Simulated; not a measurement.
# TiBr3: a trial structure relaxed, part 2 of 3

Aim: relax TiBr3 from this start, structure reported for this formula (P-1, No. 2), and see where it ends.

DFT PBE, scalar-relativistic, plane waves, PAW. Earlier steps stand in the parts before.

### Step 3. Full relaxation

Input file input.yaml:

```yaml
crystal:
  lattice:
    - [6.424, 0.0, 0.0]
    - [3.20732, 5.5822, 0.0]
    - [3.1936, 1.85874, 6.22139]
  atoms:
    - { symbol: Ti, position: [0.337, 0.8255, 0.9986], spin: 0.91 }
    - { symbol: Ti, position: [0.663, 0.1745, 0.0014], spin: 0.91 }
    - { symbol: Br, position: [0.0811, 0.9236, 0.7583] }
    - { symbol: Br, position: [0.9189, 0.0764, 0.2417] }
    - { symbol: Br, position: [0.2616, 0.4197, 0.2432] }
    - { symbol: Br, position: [0.7384, 0.5803, 0.7568] }
    - { symbol: Br, position: [0.5758, 0.7632, 0.2417] }
    - { symbol: Br, position: [0.4242, 0.2368, 0.7583] }
basis:
  ecutwfc: 420
kpoints:
  mp_grid: { grid: [8, 8, 6] }
hamiltonian:
  xc: pbe
scf:
  occupations: { method: gaussian, width: 0.1 }
output:
  forces: true
  stress: true
  eigenvalues: true
  populations: true
magnetization:
  spin_polarized: true
relax:
  adjacent_minimum: "off"
  f_tol: 0.01
  max_steps: 80
  cell: { stress_tol: 0.05 }
```

Command:

```bash
dft run input.yaml --threads 4 --pin off --max-ram 10240MiB --backend cpu --events-out ev --progress --plain --runs-dir out
```

The program printed:

```text
Warning: RAYON_NUM_THREADS=4 ignored (pool sized by the plan → 4); use --threads N
Engine: dft, x86_64-unknown-linux-gnu
Pseudopotentials: kind: paw
Pseudopotential: Ti, paw, valence charge 12, recommended cutoff 420 eV (normal), Ti.paw
Pseudopotential: Br, paw, valence charge 7, recommended cutoff 420 eV (normal), Br.paw
Functional definition: PBE
  parameter kappa = 0.804
  parameter beta = 0.06672455060314922
  exchange = pbe_x(kappa = kappa, mu = beta*pi^2/3)
  correlation = pbe_c(beta = beta)
Crystal: 8 atoms, lattice volume = 223.099 Å³
Basis set: ecut = 420 eV, 4359 PW (Γ), exchange–correlation on 90×90×100 points (8 copies of the dense FFT grid, shifted against one another)
Bands: 42, of which v1, the nominal top of the filled ones, is band 33 counted from 1 (32 counted from 0)
Symmetry: 2 space group operations
Space group: P-1 (ITA 2), of the structure as read, at distance tolerance 6.1e-5 Å
Magnetic group: BNS 2.4 (UNI 4), of the structure as read, at distance tolerance 6.1e-5 Å
k-points: 196 of 384
Non-local potential: Ti, projectors of the file, l = 0: 3, l = 1: 2, l = 2: 3, l = 3: 1
Non-local potential: Br, projectors of the file, l = 0: 2, l = 1: 2, l = 2: 2
PAW form: soft (Blöchl's): semilocal exchange-correlation on the pseudo side does not see the compensation charge
PAW one-centre angular grid: Ti, 590 points (default); XC on 64 Gauss nodes
PAW one-centre angular grid: Br, 110 points (default); XC on 64 Gauss nodes
Initial density: superposition of atomic densities (chi_scale 0.1, normalization cell, long waves kept (reshape's long-wave potential 0.05 eV rms))
Starting moments: Σ|m| = 1.82 μB on 2 of 8 sites
Initial wavefunctions: pseudopotential atomic-orbital guess
Functional: x = pbe(κ = 0.804, μ = 0.2195149727645171), c = pbe(β = 0.06672455060314922)
SCF iter   1: F=—  HF=-21709.159825 eV  |F-HF|=—  |Δ(HF+E_count)|=         —  Δρ=1.97e-2 (↑1.97e-2 ↓1.56e-2)  dr2=8.38e0  dr2_m=7.73e-2  M=2.000 μB ∫|m|=2.141 μB  β_m=0.30  ethr=3.10e-3  ⟨swp⟩=9.3  Hψ=77756  notcnv=0
Mixer restart at iter 1: flushing history
preconditioner: auto → Kerker (q_TF=auto, 2.227 Å⁻¹)  [metal: Δε(μ)=0.002 eV  Ē_g=7.297 eV  σ=0.100 eV  W_gap=0.01  n_scr=46 (ndim 8)  ℏωp=17.6 eV  f_vac=0.015  D(μ)=7.00/eV (n_scr^D=58)]
spin=Collinear: Kerker preconditioning applied to the charge; magnetization (m = ρ↑ − ρ↓) channel mixes plain (no charge-response kernel on spin).
SCF iter   2: F=—  HF=-21709.021634 eV  |F-HF|=—  |Δ(HF+E_count)|=   1.38e-1  Δρ=1.33e-2 (↑1.33e-2 ↓1.13e-2)  dr2=4.81e0  dr2_m=3.61e-2  M=2.000 μB ∫|m|=2.175 μB  β_m=0.64  ethr=3.10e-3  ⟨swp⟩=2.2  Hψ=22849  notcnv=0  defer=785
SCF iter   3: F=—  HF=-21708.144477 eV  |F-HF|=—  |Δ(HF+E_count)|=   8.77e-1  Δρ=3.27e-3 (↑3.27e-3 ↓2.93e-3)  dr2=2.89e-1  dr2_m=7.62e-4  M=2.000 μB ∫|m|=2.266 μB  β_m=0.77  ethr=3.10e-3  ⟨swp⟩=2.7  Hψ=27367  notcnv=0  defer=785
SCF iter   4: F=—  HF=-21708.137217 eV  |F-HF|=—  |Δ(HF+E_count)|=         —  Δρ=1.62e-3 (↑1.62e-3 ↓1.43e-3)  dr2=5.32e-2  dr2_m=1.62e-4  M=2.000 μB ∫|m|=2.266 μB  β_m=0.77  ethr=4.38e-4  ⟨swp⟩=3.0  Hψ=29606  notcnv=0  defer=784
Mixer restart at iter 4: flushing history
SCF iter   5: F=—  HF=-21708.143514 eV  |F-HF|=—  |Δ(HF+E_count)|=   6.30e-3  Δρ=8.84e-4 (↑8.84e-4 ↓8.24e-4)  dr2=2.38e-2  dr2_m=7.45e-5  M=2.000 μB ∫|m|=2.268 μB  β_m=0.89  ethr=8.06e-5  ⟨swp⟩=2.0  Hψ=19629  notcnv=0  defer=784
SCF iter   6: F=—  HF=-21708.147729 eV  |F-HF|=—  |Δ(HF+E_count)|=   4.22e-3  Δρ=5.76e-4 (↑5.76e-4 ↓3.81e-4)  dr2=5.33e-3  dr2_m=6.05e-5  M=2.000 μB ∫|m|=2.263 μB  β_m=0.89  ethr=3.60e-5  ⟨swp⟩=2.9  Hψ=26426  notcnv=0  defer=784
SCF iter   7: F=—  HF=-21708.149103 eV  |F-HF|=—  |Δ(HF+E_count)|=   1.37e-3  Δρ=1.32e-4 (↑1.32e-4 ↓1.12e-4)  dr2=3.65e-4  dr2_m=3.79e-6  M=2.000 μB ∫|m|=2.263 μB  β_m=0.95  ethr=8.07e-6  ⟨swp⟩=2.0  Hψ=28693  notcnv=0  defer=784
SCF iter   8: F=—  HF=-21708.149325 eV  |F-HF|=—  |Δ(HF+E_count)|=   2.22e-4  Δρ=1.27e-4 (↑1.27e-4 ↓6.84e-5)  dr2=1.35e-4  dr2_m=3.70e-6  M=2.000 μB ∫|m|=2.261 μB  β_m=0.97  ethr=5.53e-7  ⟨swp⟩=2.0  Hψ=24014  notcnv=0  defer=784
SCF iter   9: F=—  HF=-21708.149355 eV  |F-HF|=—  |Δ(HF+E_count)|=   3.06e-5  Δρ=6.56e-5 (↑6.56e-5 ↓2.94e-5)  dr2=2.28e-5  dr2_m=1.74e-6  M=2.000 μB ∫|m|=2.262 μB  β_m=0.99  ethr=2.04e-7  ⟨swp⟩=2.5  Hψ=27874  notcnv=0  defer=784
SCF iter  10: F=—  HF=-21708.149372 eV  |F-HF|=—  |Δ(HF+E_count)|=   1.63e-5  Δρ=2.82e-5 (↑2.82e-5 ↓8.39e-6)  dr2=2.11e-6  dr2_m=3.80e-7  M=2.000 μB ∫|m|=2.262 μB  β_m=0.99  ethr=3.46e-8  ⟨swp⟩=2.0  Hψ=28939  notcnv=0  defer=784
SCF iter  11: F=—  HF=-21708.149374 eV  |F-HF|=—  |Δ(HF+E_count)|=   2.62e-6  Δρ=1.27e-5 (↑1.27e-5 ↓3.21e-6)  dr2=2.86e-7  dr2_m=7.95e-8  M=2.000 μB ∫|m|=2.262 μB  β_m=1.00  ethr=3.20e-9  ⟨swp⟩=2.0  Hψ=29440  notcnv=0  defer=784
SCF iter  12: F=—  HF=-21708.149375 eV  |F-HF|=—  |Δ(HF+E_count)|=   3.59e-7  Δρ=4.86e-6 (↑4.86e-6 ↓8.20e-7)  dr2=2.89e-8  dr2_m=1.24e-8  M=2.000 μB ∫|m|=2.262 μB  β_m=1.00  ethr=4.34e-10  ⟨swp⟩=2.0  Hψ=29808  notcnv=0  defer=784
SCF iter  13: F=-21708.149375 eV  HF=-21708.149375 eV  |F-HF|=8.72e-9  |Δ(HF+E_count)|=   4.15e-8  Δρ=1.18e-6 (↑1.18e-6 ↓6.50e-7)  dr2=9.11e-9  dr2_m=5.63e-10  M=2.000 μB ∫|m|=2.262 μB  ethr=4.38e-11  ⟨swp⟩=5.6  Hψ=63241  notcnv=0
SCF 1 converged in 13 iterations: F = -21708.149375 eV  dr2 = 9.11e-9
relax step   1: F+E_penalty+E_count = -21708.14937455 eV  Δ(F+E_penalty+E_count) = +0.000e0 eV  max|allowed force component| = 2.134e-1 eV/Å  Δτ_max = 0.0000 Å  P = +0.172 GPa  Ω = 223.099 Å³  (13 SCF iters, dr2 threshold 1.00e-7 eV, accepted)
[... from here on, the SCF cycles and remarks between the steps are left out ...]
relax step   2: F+E_penalty+E_count = -21708.20038275 eV  Δ(F+E_penalty+E_count) = -5.101e-2 eV  max|allowed force component| = 3.526e-1 eV/Å  Δτ_max = 0.1768 Å  P = +1.020 GPa  Ω = 241.802 Å³  energy of the carried Pulay correction = -1.358e-3 eV  (11 SCF iters, dr2 threshold 8.00e-7 eV, accepted)
relax step   3: F+E_penalty+E_count = -21708.24893843 eV  Δ(F+E_penalty+E_count) = -4.856e-2 eV  max|allowed force component| = 5.322e-2 eV/Å  Δτ_max = 0.0381 Å  P = +0.274 GPa  Ω = 243.018 Å³  energy of the carried Pulay correction = -1.442e-3 eV  (9 SCF iters, dr2 threshold 8.00e-7 eV, accepted)
relax step   4: F+E_penalty+E_count = -21708.25806281 eV  Δ(F+E_penalty+E_count) = -9.124e-3 eV  max|allowed force component| = 4.040e-2 eV/Å  Δτ_max = 0.0303 Å  P = +0.077 GPa  Ω = 248.579 Å³  energy of the carried Pulay correction = -1.823e-3 eV  (9 SCF iters, dr2 threshold 7.84e-7 eV, accepted)
relax step   5: F+E_penalty+E_count = -21708.26198173 eV  Δ(F+E_penalty+E_count) = -3.919e-3 eV  max|allowed force component| = 2.402e-2 eV/Å  Δτ_max = 0.0249 Å  P = -0.032 GPa  Ω = 252.713 Å³  energy of the carried Pulay correction = -2.101e-3 eV  (10 SCF iters, dr2 threshold 2.13e-7 eV, accepted)
relax step   6: F+E_penalty+E_count = -21708.26225951 eV  Δ(F+E_penalty+E_count) = -2.778e-4 eV  max|allowed force component| = 1.010e-2 eV/Å  Δτ_max = 0.0104 Å  P = +0.005 GPa  Ω = 252.558 Å³  energy of the carried Pulay correction = -2.090e-3 eV  (9 SCF iters, dr2 threshold 3.61e-8 eV, accepted)
relax step   7: F+E_penalty+E_count = -21708.26243472 eV  Δ(F+E_penalty+E_count) = -1.752e-4 eV  max|allowed force component| = 5.655e-3 eV/Å  Δτ_max = 0.0094 Å  P = +0.003 GPa  Ω = 252.403 Å³  energy of the carried Pulay correction = -2.080e-3 eV  (8 SCF iters, dr2 threshold 1.10e-8 eV, accepted)
relax step   8: F+E_penalty+E_count = -21708.26862539 eV  Δ(F+E_penalty+E_count) = -6.191e-3 eV  max|allowed force component| = 5.300e-3 eV/Å  Δτ_max = 0.0000 Å  P = +0.052 GPa  Ω = 252.403 Å³  stress off target by 1.28e-1 GPa  SCF on the basis re-selected at this cell (its energy is not comparable with the rows above)  (12 SCF iters)
relax step   9: F+E_penalty+E_count = -21708.27593459 eV  Δ(F+E_penalty+E_count) = -7.309e-3 eV  max|allowed force component| = 2.612e-2 eV/Å  Δτ_max = 0.0825 Å  P = +0.053 GPa  Ω = 253.360 Å³  energy of the carried Pulay correction = -6.411e-5 eV  (11 SCF iters, dr2 threshold 4.08e-8 eV, accepted)
relax step  10: F+E_penalty+E_count = -21708.27684310 eV  Δ(F+E_penalty+E_count) = -9.085e-4 eV  max|allowed force component| = 4.024e-2 eV/Å  Δτ_max = 0.0307 Å  P = -0.035 GPa  Ω = 254.510 Å³  energy of the carried Pulay correction = -1.464e-4 eV  (9 SCF iters, dr2 threshold 4.26e-8 eV, accepted)
relax step  11: F+E_penalty+E_count = -21708.27350744 eV  Δ(F+E_penalty+E_count) = +3.336e-3 eV  max|allowed force component| = 7.579e-2 eV/Å  Δτ_max = 0.0405 Å  P = -0.119 GPa  Ω = 257.873 Å³  energy of the carried Pulay correction = -4.152e-4 eV  (11 SCF iters, dr2 threshold 1.01e-7 eV, rejected (line search))
relax step  12: F+E_penalty+E_count = -21708.27836618 eV  Δ(F+E_penalty+E_count) = -1.523e-3 eV  max|allowed force component| = 1.248e-2 eV/Å  Δτ_max = 0.0135 Å  P = +0.029 GPa  Ω = 255.494 Å³  energy of the carried Pulay correction = -2.202e-4 eV  (14 SCF iters, accepted)
relax step  13: F+E_penalty+E_count = -21708.27884985 eV  Δ(F+E_penalty+E_count) = -4.837e-4 eV  max|allowed force component| = 3.971e-3 eV/Å  Δτ_max = 0.0136 Å  P = +0.010 GPa  Ω = 257.728 Å³  energy of the carried Pulay correction = -4.013e-4 eV  (9 SCF iters, dr2 threshold 1.74e-8 eV, accepted)
relax step  14: F+E_penalty+E_count = -21708.27885124 eV  Δ(F+E_penalty+E_count) = -1.388e-6 eV  max|allowed force component| = 7.541e-3 eV/Å  Δτ_max = 0.0103 Å  P = +0.025 GPa  Ω = 259.228 Å³  energy of the carried Pulay correction = -5.319e-4 eV  (13 SCF iters, accepted)
relax step  15: F+E_penalty+E_count = -21708.27882105 eV  Δ(F+E_penalty+E_count) = +3.019e-5 eV  max|allowed force component| = 7.967e-3 eV/Å  Δτ_max = 0.0038 Å  P = -0.008 GPa  Ω = 260.104 Å³  energy of the carried Pulay correction = -6.119e-4 eV  (11 SCF iters, accepted)
relax step  16: F+E_penalty+E_count = -21708.27930755 eV  Δ(F+E_penalty+E_count) = -4.865e-4 eV  max|allowed force component| = 7.978e-3 eV/Å  Δτ_max = 0.0000 Å  P = -0.012 GPa  Ω = 260.104 Å³  stress off target by 3.19e-2 GPa  SCF on the basis re-selected at this cell (its energy is not comparable with the rows above)  (11 SCF iters)
basis re-selected at this cell: Δ(F+E_penalty+E_count) = -4.865e-4 eV, ΔP = -0.004 GPa vs the last step (what re-selecting the basis moved, of the pressure what is left beyond the Pulay correction that the steps carried, after the strain that the cell walked since its last selection, with what the two solves' SCF thresholds leave and, on support functions, any second-order correction that the steps lacked; it is no measure of the basis error at this ecutwfc). The dense FFT grid was sized anew with the basis: this SCF ran on 45×45×60 points, the steps before it on 45×45×54, so part of this shift can come from that change (see relax.cell in the input reference). This SCF's stress stands 3.19e-2 GPa from its target on what of the cell is left free (relax.cell.stress_tol is 5.00e-2 GPa) and its largest allowed force component is 7.98e-3 eV/Å (relax.f_tol is 1.00e-2 eV/Å): within both
SCF converged after 11 iterations
Magnetization: 2.0000 μB (34.0000 up, 32.0000 down)
Absolute magnetization: 2.2583 μB (∫|ρ↑−ρ↓|, with the PAW one-centre terms)
Spin contamination: 0.0196 ħ² per cell (⟨S²⟩ above its minimum at these occupations)
Per-site moments (μB) at R_I (Å): [(0.8096143214006956, 1.0470532947146984), (0.8096143214006962, 1.0470532947147002), (-0.01067334399322247, 1.081915593711411), (-0.010673343993222575, 1.0819155937114104), (-0.010327766360751155, 1.047744612139991), (-0.01032776636075105, 1.047744612139991), (-0.010378855807889432, 1.0470532947146984), (-0.010378855807889439, 1.0470532947147002)]
Free energy (F): -21708.279308 eV
Harris-Foulkes:  -21708.279308 eV  (|F-HF|=2.91e-10)
Internal energy: -21708.264027 eV  (E = F + TS)
E sigma→0 (E₀):  -21708.271667 eV
Entropy (-TS):   -0.015281 eV (-1.910 meV/atom)
Fermi energy:    3.932820 eV
--- Per-component energies (eV) ---
  E_band       = -704.060047
  E_kinetic    = 1338.769592
  E_local      = -5505.903847  (includes V_loc(G=0)·N_el)
  E_nonlocal   = 439.383131
  E_hartree    = 2147.871009
  E_xc         = -1779.109477
  E_vxc        = -861.553430  (∫ρ·V_xc dr)
  E_paw        = -15575.043152  (= ΣΔE_a)
  E_vpaw       = -410.497868  (= ΣTr[D̂ρ^β])
  E_aug_tail   = 0.000231  (compensation charges beyond the density's cutoff)
  E_ewald      = -2774.231515
  E_smearing   = -0.015281  (= −TS)
  E_closure    = -0.000000  (closes the sum)
  Σ components = -21708.279308   (vs F -21708.279308, Δ=0.00e0)
--- Forces (eV/Å), atoms counted from 1 ---
  atom   1  Ti     0.00199413    -0.00797767    -0.00133668
  atom   2  Ti    -0.00199413     0.00797767     0.00133668
  atom   3  Br     0.00117056     0.00356153     0.00595748
  atom   4  Br    -0.00117056    -0.00356153    -0.00595748
  atom   5  Br     0.00303632    -0.00233050    -0.00445261
  atom   6  Br    -0.00303632     0.00233050     0.00445261
  atom   7  Br     0.00088134     0.00002447     0.00038745
  atom   8  Br    -0.00088134    -0.00002447    -0.00038745
  max |Σ_I F_I| component: 0.00e0 eV/Å
--- Stress (GPa, compression-positive) ---
        0.000336       0.007184       0.007643
        0.007184      -0.017931      -0.010792
        0.007643      -0.010792      -0.017541
  P = ⅓ Tr σ = -0.0117 GPa (-0.117 kbar)
--- Band table (eV; the first three rows and the last of 392) ---
  k-point 0 ↑: bands = ["-54.5551", "-54.5522", "-30.8538", "-30.8356", "-30.8313", "-30.8194", "-30.7346", "-30.7317", "-12.0877", "-11.5736", "-11.3827", "-11.3808", "-11.2374", "-11.1637", "-1.4815", "-1.4363", "-0.8223", "-0.7542", "-0.7426", "-0.6978", "-0.4241", "-0.0825", "0.0759", "0.1454", "0.2311", "0.3557", "0.7327", "1.4048", "1.4290", "1.5946", "1.7994", "1.9589", "3.7366", "3.7574", "3.9768", "4.1655", "4.1663", "4.1996", "5.5607", "5.7505", "5.7840", "5.8965"]
[... 3 lines left out ...]
--- Relaxed structure (14 steps of the walk, 13 accepted, 2 SCFs on fresh bases) ---
  F+E_penalty+E_count = -21708.27930755 eV   max|allowed force component| = 7.978e-3 eV/Å   (the final SCF, on the basis selected at the relaxed cell)
  cell:  # Å, volume = 260.1039 Å³
    - [6.474658680567893, -0.025311124506373534, 0.009799587232892856]
    - [3.210618075986852, 5.570425853873494, 0.006585945611654519]
    - [3.220951154531677, 1.848331467578514, 7.201002476669223]
  atoms:
    - { symbol: Ti, position: [0.3513018352224411, 0.8245256433497656, 0.9999622616469445] }
    - { symbol: Ti, position: [0.6486981647775589, 0.17547435665023428, 3.773835305574745e-5] }
    - { symbol: Br, position: [0.0659265655696537, 0.9137695308964715, 0.8023840706023514] }
    - { symbol: Br, position: [0.9340734344303461, 0.08623046910352831, 0.197615929397649] }
    - { symbol: Br, position: [0.27921485914333477, 0.42553225006529694, 0.21578627426096425] }
    - { symbol: Br, position: [0.7207851408566648, 0.5744677499347032, 0.7842137257390358] }
    - { symbol: Br, position: [0.5763656570516849, 0.7769184843095176, 0.21598978785586265] }
    - { symbol: Br, position: [0.42363434294831476, 0.22308151569048262, 0.7840102121441372] }
--- Löwdin populations: 8 sites ---
  site symbol       q [e]    m [muB]
     0     Ti     11.2170     1.0345
     1     Ti     11.2170     1.0345
     2     Br      7.2460    -0.0172
     3     Br      7.2460    -0.0172
     4     Br      7.1927    -0.0183
     5     Br      7.1927    -0.0183
     6     Br      7.1914    -0.0184
     7     Br      7.1914    -0.0184
  spilling = 0.004633 (of n_electrons = 66.000000)
```

Run time: 20 min. Hardware: 4 threads of Intel Xeon Platinum 8375C at 2.90GHz (Ice Lake), shared host; peak memory 2.8 GiB.

Relaxation path:

```csv
step,energy from step 1 (eV/cell),largest force component (eV/Å),pressure (GPa),volume (Å³)
1,0.0000,0.2134,0.17,223.10
2,-0.0510,0.3526,1.02,241.80
3,-0.0996,0.0532,0.27,243.02
4,-0.1087,0.0404,0.08,248.58
5,-0.1126,0.0240,-0.03,252.71
6,-0.1129,0.0101,0.01,252.56
7,-0.1131,0.0057,0.00,252.40
8,-0.1192,0.0053,0.05,252.40
9,-0.1266,0.0261,0.05,253.36
10,-0.1275,0.0402,-0.04,254.51
11,-0.1241,0.0758,-0.12,257.87
12,-0.1290,0.0125,0.03,255.49
13,-0.1295,0.0040,0.01,257.73
14,-0.1295,0.0075,0.03,259.23
15,-0.1294,0.0080,-0.01,260.10
16,-0.1299,0.0080,-0.01,260.10
```

Step 1 is the start. Steps 8, 16 each repeat the geometry before them on a plane-wave basis chosen anew, so the energy can jump there without any move. Step 11 was tried and not accepted.

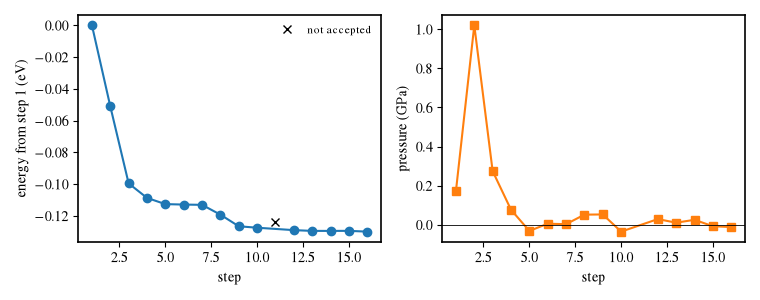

Energy and pressure along the relaxation.

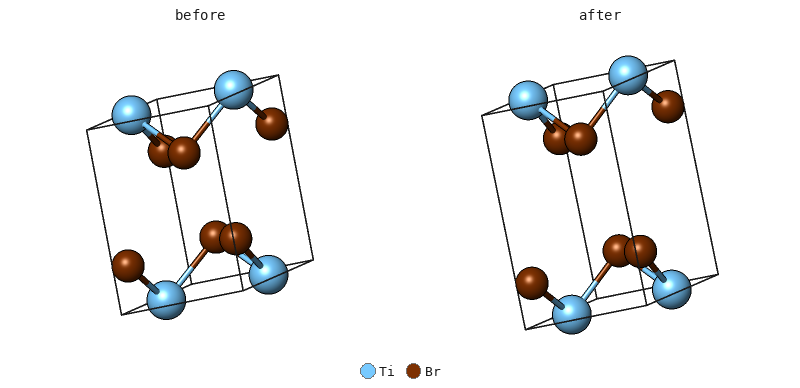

The structure before (left) and after (right) the relaxation, drawn at the same scale.

|  | before | after | change |
| --- | --- | --- | --- |
| a (Å) | 6.424 | 6.475 | +0.8 % |
| b (Å) | 6.438 | 6.429 | -0.1 % |
| c (Å) | 7.236 | 8.102 | +12.0 % |
| α (°) | 63.73 | 66.60 | +4.5 % |
| β (°) | 63.81 | 66.55 | +4.3 % |
| γ (°) | 60.12 | 60.27 | +0.2 % |
| volume (Å³/atom) | 27.89 | 32.51 | +16.6 % |
| shortest distance (Å) | 2.570 | 2.538 | -1.2 % |
| space group (0.01 Å) | P-1 | P-1 | same |

The end holds layers, chains or molecules that no bond joins, and this functional has no dispersion term, so the space between them comes out too large.

Forces and stress were held to the start's 2 operations: a distortion of lower symmetry was not tested.

Per atom:

| atom | moment in the atom's sphere (μB) | Löwdin electrons |
| --- | --- | --- |
| Ti1 | 0.81 | 11.22 |
| Ti2 | 0.81 | 11.22 |
| Br3 | -0.01 | 7.25 |
| Br4 | -0.01 | 7.25 |
| Br5 | -0.01 | 7.19 |
| Br6 | -0.01 | 7.19 |
| Br7 | -0.01 | 7.19 |
| Br8 | -0.01 | 7.19 |

The Löwdin counts miss 0.31 of the 66 electrons, which the atomic orbitals do not span, so they are no charges.

[end of part 2 of 3]
